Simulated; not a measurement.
# Charge state −1 of Li_Na in Na2WO4 (Fd-3m), part 2 of 2

One charge state (−1) of a substitutional impurity in Na2WO4 (Fd-3m), run in a cell of 56 host atoms with 1 Na taken out and 1 Li put in.

Plane-wave PAW DFT, PBEsol; relaxation and single points of a defect supercell at fixed charge in a uniform background.

So far: Set-up; Relaxation, PBEsol.

**2. Relaxation, PBEsol (continued)**

Level of this step: plane-wave PAW DFT, PBEsol; relaxation of all atoms of a defect supercell at fixed charge in a uniform background.

Step by step:

```
step  energy less that of the first step (eV)  largest force component (eV/Å)
   1                                   0.0000                          4.1080
   2                                  -1.1168                          0.4591
   3                                  -1.1840                          0.2759
   4                                  -1.2225                          0.0687
   5                                  -1.2258                          0.0378
   6                                  -1.2272                          0.0299
   7                                  -1.2305                          0.0572
   8                                  -1.2327                          0.0446
   9                                  -1.2345                          0.0196
  10                                  -1.2345                          0.0196
```

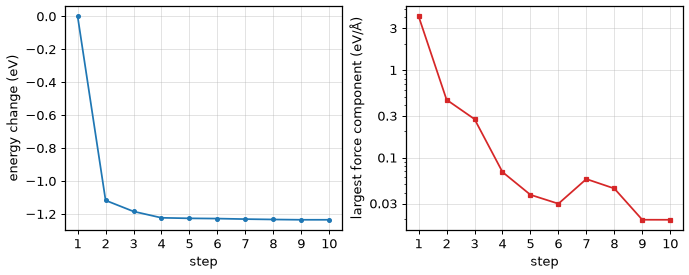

Energy and largest force along the relaxation.

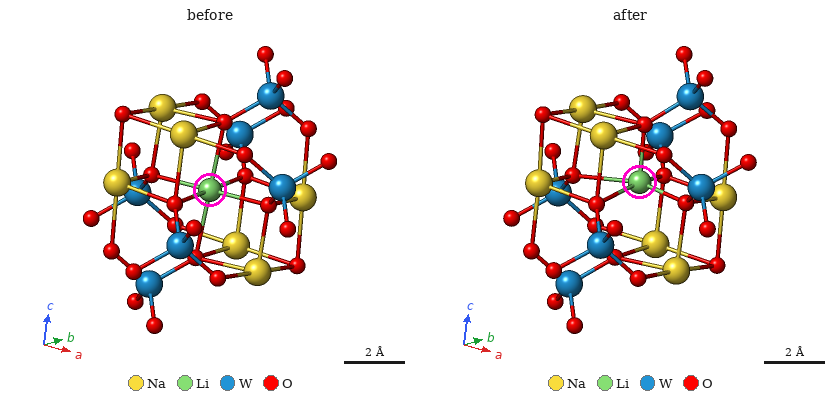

Before and after: the atoms that start within 5 Å of the centre. Li11, which moves most, is ringed if it is among them.

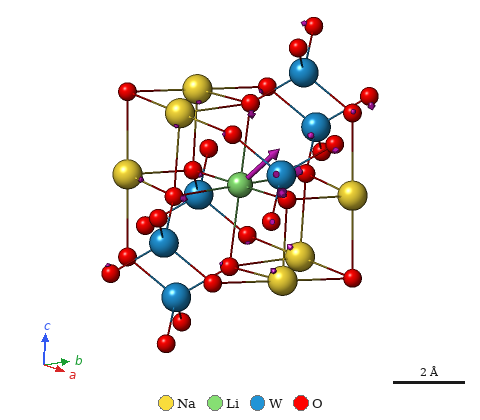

Displacements in the relaxation from the typed sites near the centre, exaggerated, the mean shift taken out; the longest in the cell stands for 0.41 Å.

The atoms that moved most (Å, from the sites as typed, ahead of the random displacement, the mean shift of all atoms taken out):

```csv
atom,dx,dy,dz,length
Li11,0.209,0.185,0.304,0.413
O28,0.032,-0.155,0.047,0.165
O29,-0.128,0.025,0.041,0.136
O55,0.002,0.015,-0.082,0.083
O40,0.045,-0.011,-0.056,0.072
O43,0.020,0.066,-0.016,0.071
Na8,-0.016,-0.043,0.043,0.063
W20,0.029,-0.046,-0.026,0.060
```

The largest force component ends at 0.0196 eV/Å, within the tolerance of 0.02 eV/Å. The energy fell by 1.23 eV, counted from the randomly displaced start.

Neighbours of Li11 at the end:

| atom | distance (Å) |
| --- | --- |
| O55 | 2.002 |
| O28 | 2.069 |
| O29 | 2.070 |
| O43 | 2.540 |
| O47 | 2.600 |
| O39 | 2.720 |
| Na14 | 2.973 |
| Na7 | 3.146 |
| Na3 | 3.157 |

**3. Single point on the relaxed structure**

The relaxed structure is kept and the sampling changed to a 2×2×2 shifted mesh. This run also reports how far each state near the gap is spread, and the spin density at the nuclei.

The sampling is now a 2×2×2 shifted mesh.

qm1_M1.point/input.yaml reads:

```yaml
crystal:
  checkpoint: "../qm1_M1.relax.run"
  host: checkpoint
total_charge: -1
basis:
  ecutwfc: 420
  xc_grid: 2
hamiltonian:
  xc: pbesol
kpoints:
  mp_grid: { grid: [2, 2, 2], shift: [0.5, 0.5, 0.5] }
magnetization:
  spin_polarized: true
  initial_magnetization: 1
  spin_locking: { lock_magnetization: hard }
scf:
  occupations: { method: fermi_dirac, width: 0.01 }
  max_iter: 100
output:
  forces: true
  eigenvalues: true
  charged_corrections:
    epsilon: 2.87
    static_epsilon: 6.09
    defect_position: [0.875, 0.375, 0.625]
  eigenstates: { localisation: true }
  populations: true
  efg: {}
  band_densities: [{ bands: [v1, v1] }, { bands: [c1, c1] }]
  write_density: true
  write_potential: true
  volumetric_format: npy
  elf: true
checkpoint:
  read: "../qm1_M1.relax.run"
  write: "../qm1_M1.point.run"
  compress: false
  write_wavefunctions: false
  write_every: 100000
```

Command:

```console
> dft run input.yaml --threads 4 --pin off --max-ram 7536MiB --backend cpu --events-out ev --progress --plain --runs-dir out
```

Numbers of over 12 decimals in the logs are rounded to 6 here.

What it wrote:

```text
[...]
crystal.checkpoint: the structure is that of <dir>, a `relax` run, at its step 10: its result, under pbesol at a charge of -1 e; 56 atoms read, 0 with a starting moment; crystal.structure_sha256 for this input is
W: output.efg is read without spin–orbit coupling, which moves field gradients at and beside such atoms by some per cent and up to a factor of two; PAW files take it under magnetization.noncollinear and magnetization.spin_orbit
[...]
Crystal: 56 atoms, lattice volume = 755.835 Å³
Basis set: ecut = 420 eV, 14771 PW (Γ), exchange–correlation on 128×128×128 points (8 copies of the dense FFT grid, shifted against one another)
Bands: 278, of which v1, the nominal top of the filled ones, is band 222 counted from 1 (221 counted from 0)
Symmetry: 1 space group operations
[...]
k-points: 4 of 8 (time reversal used)
[...]
Starting moments: Σ|m| = 1 μB on 56 of 56 sites; this step starts from the density that it was given
[...]
SCF iter   1: F=—  HF=-122370.926274 eV  |F-HF|=—  |Δ(HF+E_count)|=         —  Δρ=1.21e-3 (↑1.21e-3 ↓3.04e-5)  dr2=1.90e-2  dr2_m=2.53e-3  M=1.000 μB ∫|m|=1.041 μB  β_m=0.30  ethr=4.95e-6  ⟨swp⟩=4.8  Hψ=13056  notcnv=0
[...]
spin=Collinear: Kerker preconditioning applied to the charge; magnetization (m = ρ↑ − ρ↓) channel mixes plain (no charge-response kernel on spin).
SCF iter   2: F=—  HF=-122370.925794 eV  |F-HF|=—  |Δ(HF+E_count)|=   4.79e-4  Δρ=5.99e-4 (↑5.99e-4 ↓7.49e-5)  dr2=3.33e-3  dr2_m=6.37e-4  M=1.000 μB ∫|m|=1.040 μB  β_m=0.34  ethr=4.30e-6  ⟨swp⟩=1.1  Hψ=2225  notcnv=0
[...]
SCF iter  16: F=-122370.927473 eV  HF=-122370.927473 eV  |F-HF|=3.61e-9  |Δ(HF+E_count)|=   2.50e-9  Δρ=3.77e-7 (↑3.77e-7 ↓2.51e-7)  dr2=7.17e-9  dr2_m=2.04e-10  M=1.000 μB ∫|m|=1.039 μB  ethr=1.02e-11  ⟨swp⟩=6.0  Hψ=9602  notcnv=0
SCF 1 converged in 16 iterations: F = -122370.927473 eV  dr2 = 7.17e-9
[...]
SCF converged after 16 iterations
Stability checked in part: among states of this total moment the steps that led to this state did not find it unstable. No probe was made; neither looks for a lower state of another moment (fixed_total_moment; see scf.lower_state_search)
Magnetization: 1.0000 μB (222.0000 up, 221.0000 down)
Absolute magnetization: 1.0434 μB (∫|ρ↑−ρ↓|, with the PAW one-centre terms)
[...]
Per-site moments (μB) at R_I (Å): [(0.000796455, 0.975489), (0.000534156, 0.970655), (0.00137402, 0.977183), [... 53 left out ...]
Free energy (F): -122370.927473 eV
[...]
Internal energy: -122370.917491 eV  (E = F + TS)
E sigma→0 (E₀):  -122370.922482 eV
Entropy (-TS):   -0.009982 eV (-0.178 meV/atom)
Fermi energy:    9.464686 (↑ 9.464709, ↓ 6.922543) eV
[...]
--- Forces (eV/Å), atoms counted from 1 ---
  atom   1  Na     0.01492601     0.01002582     0.00791990
  atom   2  Na    -0.00398324    -0.00289023     0.00560075
  [... 5 atoms left out ...]
  atom   8  Na     0.00181389    -0.00167545    -0.00009990
  [... 2 atoms left out ...]
  atom  11  Li     0.00077766     0.01041094    -0.00771270
  [... 3 atoms left out ...]
  atom  15  Na    -0.00535988    -0.00367433    -0.00145108
  [... 12 atoms left out ...]
  atom  28  O      0.02561538     0.01086757    -0.02603895
  atom  29  O     -0.00326207    -0.00146485     0.00468406
  [... 9 atoms left out ...]
  atom  39  O      0.00551479     0.00097552    -0.01611951
  [... 3 atoms left out ...]
  atom  43  O      0.01763980    -0.04461038     0.00078091
  [... 3 atoms left out ...]
  atom  47  O      0.01759781    -0.01440287     0.01816534
  [... 7 atoms left out ...]
  atom  55  O     -0.00619580    -0.03628363    -0.01586701
  [... 1 atom left out ...]
  max |Σ_I F_I| component: 1.01e-4 eV/Å
--- PAW observables at the nuclei: V_zz in 10²¹ V/m², potentials from the cell's mean, atoms counted from 1 ---
  atom   1  Na V_zz =    +0.847079   η = 0.1990   by run symmetry: allowed
            electrostatic potential = -979.621167 V   contact ρ = 5876.061372 e/Å³   contact ρ_s (e/Å³): all electrons +0.043732, valence +0.042608
  [... 12 lines on atoms farther from the defect left out ...]
  atom   8  Na V_zz =    +0.835163   η = 0.1003   by run symmetry: allowed
[...]
atom  11  Li V_zz =    +0.113266   η = 0.7933   by run symmetry: allowed
[...]
atom  15  Na V_zz =    +0.896051   η = 0.2497   by run symmetry: allowed
[...]
atom  28  O  V_zz =    +2.439641   η = 0.3205   by run symmetry: allowed
[...]
atom  29  O  V_zz =    +2.390268   η = 0.2136   by run symmetry: allowed
[...]
atom  39  O  V_zz =    +1.745413   η = 0.0839   by run symmetry: allowed
[...]
atom  43  O  V_zz =    +1.919698   η = 0.1572   by run symmetry: allowed
[...]
atom  47  O  V_zz =    +1.786915   η = 0.0307   by run symmetry: allowed
[...]
atom  55  O  V_zz =    +2.429091   η = 0.2422   by run symmetry: allowed
[...]
--- Charged-cell corrections in eV (Makov–Payne, q = -1.000 e, ε = 2.870 of the electrons, 6.090 with the ions) ---
[...]
E_corr1          = +0.781392  (monopole, q²α_M/2εL)
  F Makov-Payne    = n/a  (the rows are of the electrons' constant alone; dft place-levels tells what screens the charge)
[...]
--- Band table (eV; the first three rows and the last of 8) ---
[...]
[... further k-points left out ...]
--- Löwdin populations: 56 sites ---
  site symbol       q [e]    m [muB]
     0     Na      8.2714     0.0041
     1     Na      8.2708     0.0017
  [... 5 atoms left out ...]
     7     Na      8.2699     0.0016
  [... 2 atoms left out ...]
    10     Li      2.2721     0.0034
  [... 3 atoms left out ...]
    14     Na      8.2735     0.0076
  [... 12 atoms left out ...]
    27      O      6.7937     0.0125
    28      O      6.7845     0.0090
  [... 9 atoms left out ...]
    38      O      6.7155     0.0019
  [... 3 atoms left out ...]
    42      O      6.7313     0.0044
  [... 3 atoms left out ...]
    46      O      6.7213     0.0019
  [... 7 atoms left out ...]
    54      O      6.7884     0.0088
  [... 1 atom left out ...]
  spilling = 0.004818 (of n_electrons = 443.000000)
--- Band densities, each state counted as filled ---
  window                                       electrons  max residual (eV)  cut levels
  bands: [v1, v1]                    1.000000 + 1.000000             9.4e-6           0
  bands: [c1, c1]                    1.000000 + 1.000000             1.0e-5           0
```

Elapsed: 3.4 min, on 4 threads of Arm Neoverse V1, shared host; peak memory 4.3 GiB.

Under PBEsol at a 2×2×2 shifted mesh the largest force component on this structure is 0.14 eV/Å, so it isn't at rest in these settings.

From eigenstates.tsv, first k-point; energies on the run's zero. The participation number counts the atoms that a state is spread over, of 56; bands count from 0.

```
spin  band  energy (eV)  occupation  participation  largest share on  share
down   215        4.209        1.00           21.9               O40   0.12
down   216        4.216        1.00           20.8               O50   0.10
down   217        4.233        1.00           18.9               O28   0.13
down   218        4.278        1.00           18.3               O40   0.13
down   219        4.294        1.00           16.0               O40   0.17
down   220        4.303        1.00           13.6               O32   0.17
down   221        9.536        0.00           14.5               W18   0.15
down   222        9.555        0.00           14.4               W18   0.16
down   223        9.565        0.00           16.4               W21   0.14
down   224        9.587        0.00           17.5               W19   0.15
down   225        9.611        0.00           17.7               W23   0.14
  up   216        4.200        1.00           20.3               O50   0.10
  up   217        4.218        1.00           22.4               O28   0.10
  up   218        4.264        1.00           21.1               O40   0.11
  up   219        4.274        1.00           18.4               O40   0.15
  up   220        4.287        1.00           14.9               O32   0.15
  up   221        9.435        0.95           16.6               W20   0.14
  up   222        9.485        0.12           18.9               W18   0.12
  up   223        9.510        0.01           17.5               W18   0.13
  up   224        9.515        0.01           17.3               W24   0.14
  up   225        9.536        0.00           16.3               W21   0.17
  up   226        9.561        0.00           19.1               W17   0.12
```

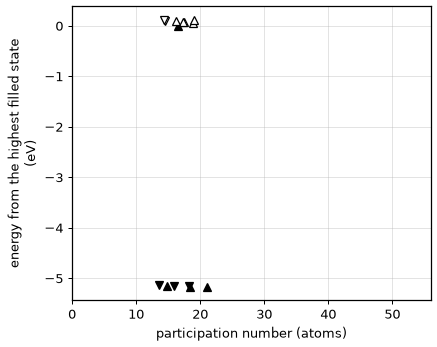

States next to the filling edge at the first k-point: energy against spread. Filled marks are occupied, open marks empty; triangles up and down are the spins.

Löwdin populations of the atoms near the centre, and their excess over far atoms of the same element, which can also hold differences between inequivalent host sites (the log counts sites from 0):

```
atom  distance from the centre (Å)  electrons  excess
Li11                          0.41      2.272       -
 O28                          2.24      6.794   0.042
 O29                          2.27      6.785   0.033
 O55                          2.31      6.788   0.037
 O43                          2.32      6.731  -0.020
 O47                          2.36      6.721  -0.030
 O39                          2.39      6.715  -0.036
 Na8                          3.16      8.270  -0.001
```

The largest moments in the atoms' spheres: W20 0.09, W22 0.07, W17 0.06, W23 0.03, W21 0.02, W18 0.02 μB.

Isotropic hyperfine couplings from the contact spin densities (Fermi contact term with core polarisation, no dipolar part), the largest:

```
atom  isotope  distance from the centre (Å)  contact spin density (e/Å³)  A (MHz)
Na10     23Na                          6.41                       0.0851     14.9
 Na6     23Na                          5.56                       0.0846     14.8
Na14     23Na                          3.24                       0.0789     13.8
Na15     23Na                          3.17                       0.0779     13.7
Na12     23Na                          6.41                       0.0752     13.2
 Na3     23Na                          3.19                       0.0729     12.8
 W22     183W                          3.76                       -0.304     -8.5
 Na1     23Na                          3.17                       0.0437      7.7
Na13     23Na                          5.57                       0.0394      6.9
 O42      17O                          4.94                       0.0731     -6.6
```

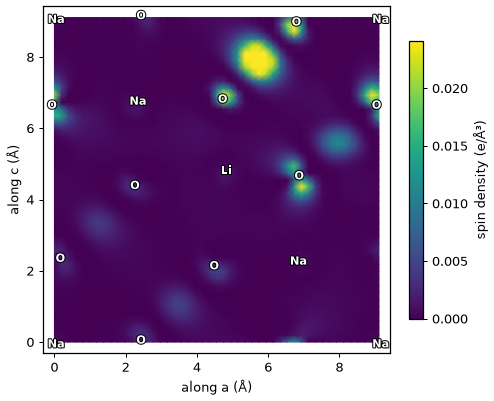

Spin density in the ac plane at fractional y = 0.375, through the centre, with atoms of Na and Li and O within 0.45 Å of it.

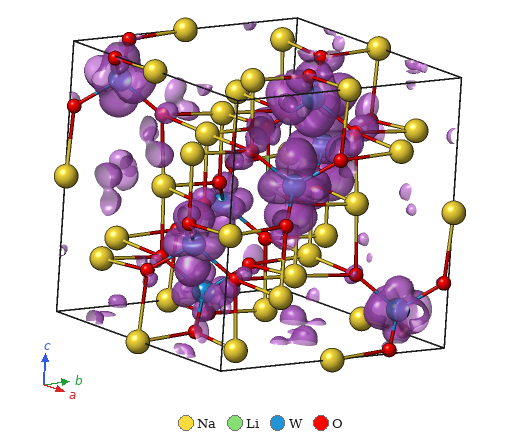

Surface of spin density = 0.004 e/Å³, which holds about 70 % of the integral of its size.

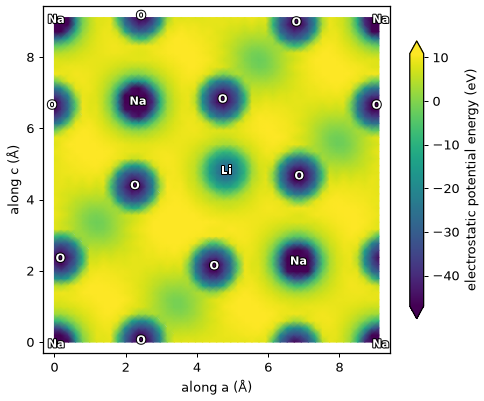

Electrostatic potential energy in the ac plane at fractional y = 0.375, through the centre, with atoms of Na and Li and O within 0.45 Å of it. With pseudopotentials it is smooth inside the atoms' cores, unlike the true potential.

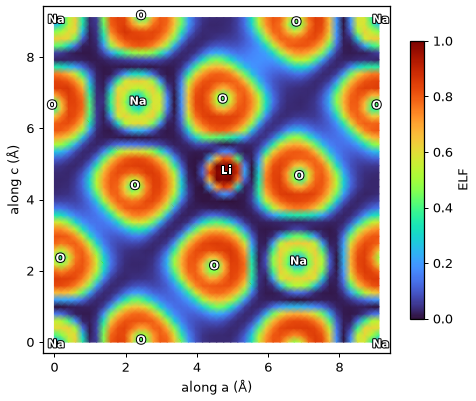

ELF in the ac plane at fractional y = 0.375, through the centre, with atoms of Na and Li and O within 0.45 Å of it. It is the smooth field of the valence electrons, not physical close to the nuclei.

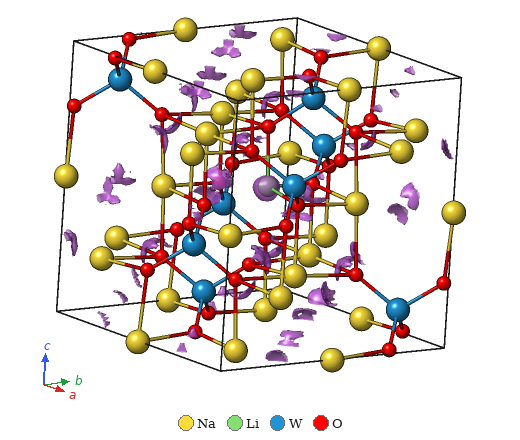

Surface of ELF = 0.85.

From the caveats of place-levels on the PBEsol run of this state at a 2×2×2 shifted mesh, each cut to its opening words:

- charge −1 (1 μB): it parts from the run at its places by a charge that spreads by about 3 Å along one vector (1.6 Å or more is wide), by its potential at epsilon 2.87, taken for [...]
- charge −1 (1 μB): a band-filling correction moves a carrier to the host's band edge, which changes its energy by -0.421 eV
- charge −1 (1 μB): its displacements don't fall off away from the defect: farther atoms stand 0.027 Å off the host's places

**4. Outcome**

| Item | Value |
| --- | --- |
| charge | −1 |
| total moment | 1.00 μB, locked in the input |
| energy gained in the first finished relaxation of this state as set up | 1.23 eV, from the randomly displaced start |
| largest displacement from the ideal sites | 0.41 Å |
| neighbours of Li11 | O 2.00, O 2.07, O 2.07, O 2.54, O 2.60, O 2.72 Å |
| move of Li11 off its site | 0.41 Å |
| states at the filling edge | filled in part |

What this shows: At charge −1 the cell relaxes by 1.23 eV from its start (a figure that depends in part on that start) in its first finished relaxation; after the last one (PBEsol) atoms stand up to 0.41 Å from the ideal sites. place-levels (PBEsol) holds charge −1 at 1 μB, and puts (0/−1) at 5.02 eV (with band filling) above the valence top, with a gap of 4.98 eV. The energy fell by 1.235 eV from the randomly displaced start; against the sites as typed, Li11 ends farthest off, by 0.41 Å, once the mean shift is taken out. Against a neutral run at the same places, place-levels reads the difference in charge as wide (2.98 Å where it is widest against the cell, wide from 1.58 Å); the carrier so read can be that of either run. Under PBEsol at a 2×2×2 shifted mesh, some levels at the filling edge are filled in part, under a smearing of 0.01 eV. Under PBEsol at a 2×2×2 shifted mesh, the place-levels run that reads this state adds a band-filling term of -0.42 eV, which it does where it finds carriers beyond a band edge of the host. Under PBEsol the spin or a carrier reads as spread out; as far as it is, those hyperfine couplings shrink as the cell grows and aren't those of a centre alone. Limits: PBEsol makes the gap too small and tends to spread out bound carriers; spin–orbit coupling, which can matter with heavy atoms, is left out; force components of up to 0.14 eV/Å remain in a run at the final settings.

[Logs are printed without paths, hosts, clocks, repeated set-up lines and the standing remarks that a program may print on its own settings, such as how far it seeks lower states.]

[Hosts, paths, dates, database ids (printed as entryN), source tags and the programs' standing remarks are cut or masked in the printed files.]

[A defect's name tells the site on which it was built; relaxed atoms can leave that site.]

[For some hosts the program warned that the k-mesh of the response run may be too coarse for force constants and the static dielectric constant; such warnings are not shown here.]
